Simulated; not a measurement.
# Heat capacity of GaN from its phonons

GaN (space group P6₃mc, No. 186), with a = 3.152 Å and c = 5.138 Å. The phonons behind the curve were computed with LDA from displaced atoms in supercells that cover a 6 × 6 × 4 mesh of wavevectors (a plane-wave cutoff of 420 eV and 12 × 12 × 4 k-points for the unit cell), at the computed lattice constants.

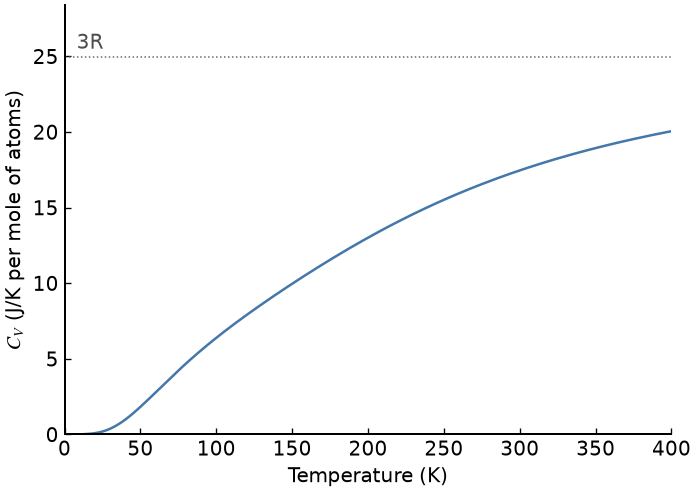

At 300 K the heat capacity is 17.5 J/K per mole of atoms, 70 % of the classical 3R = 24.9. It passes half of the classical value at 190 K. The highest phonon frequency is 736 cm⁻¹, which corresponds to 1058 K: far below that temperature the stiffest modes are hardly excited. All of this is harmonic, at constant volume.

Cost of the run (finite-displacement phonons and thermal conductivity, LDA, GaN, 4 atoms in the unit cell, k-mesh 12×12×4, cutoff 420 eV, q-mesh 6×6×4, third-order supercell 3×3×2, dense mesh 23×23×13): 24 min of wall time on 1 × NVIDIA GB200 with 18 threads of Arm Neoverse V2, shared host.
